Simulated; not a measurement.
# ε₂ of Bi₂Te₃ by r²SCAN, PBE and LDA

Tellurobismuthite (Bi₂Te₃), space group R3̄m (No. 166), with a = 4.386 Å and c = 30.497 Å. The same cell was run with r²SCAN, PBE and LDA on 6 × 6 × 6 k-points, for independent particles. The plot shows ε₂ for a field across the optic axis.

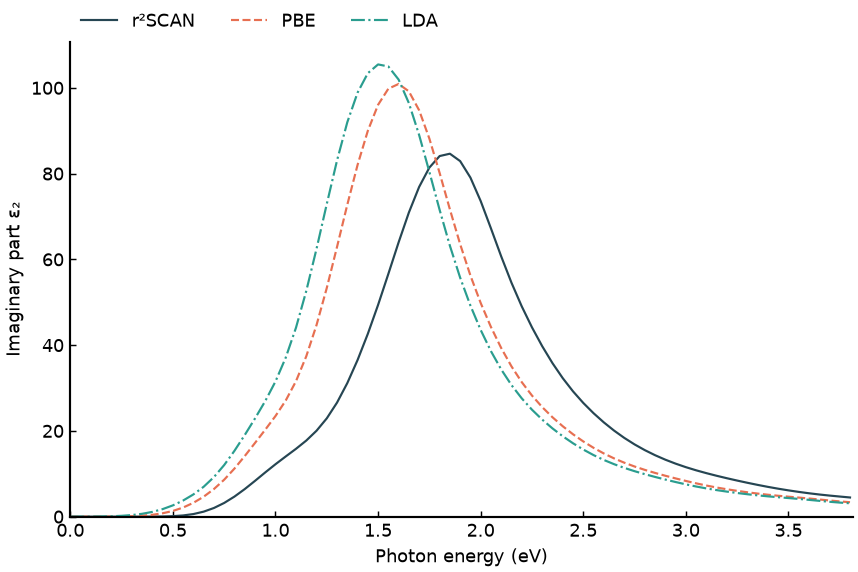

```
functional  smallest vertical gap (eV)  ε∞, field across the optic axis  one peak of ε₂ (eV)
    r²SCAN                        0.52                            34.78                  1.8
       PBE                        0.29                            43.29                  1.6
       LDA                        0.21                            47.57                  1.5
```

r²SCAN opens the widest vertical gap, 0.52 eV, 0.31 eV more than LDA, and has the lowest ε∞. Small bumps can be left over from the k-mesh. Local fields are left out. These functionals as a rule give too small a gap, while the missing spin–orbit coupling, sizeable for Bi and Te, as a rule widens it.

Values given without a source come from calculations.

Wall times of the underlying runs (SCF and optical response, Bi2Te3, 5 atoms, k-mesh 6×6×6, dense mesh 6×6×6), all on 4 threads of Intel Xeon Platinum 8559C (Emerald Rapids), shared host:

| level | cutoff | wall time |
| --- | --- | --- |
| PBE | 420 eV | 3.2 min |
| LDA | 420 eV | 3.3 min |
| r2SCAN | 500 eV | 3.8 min |
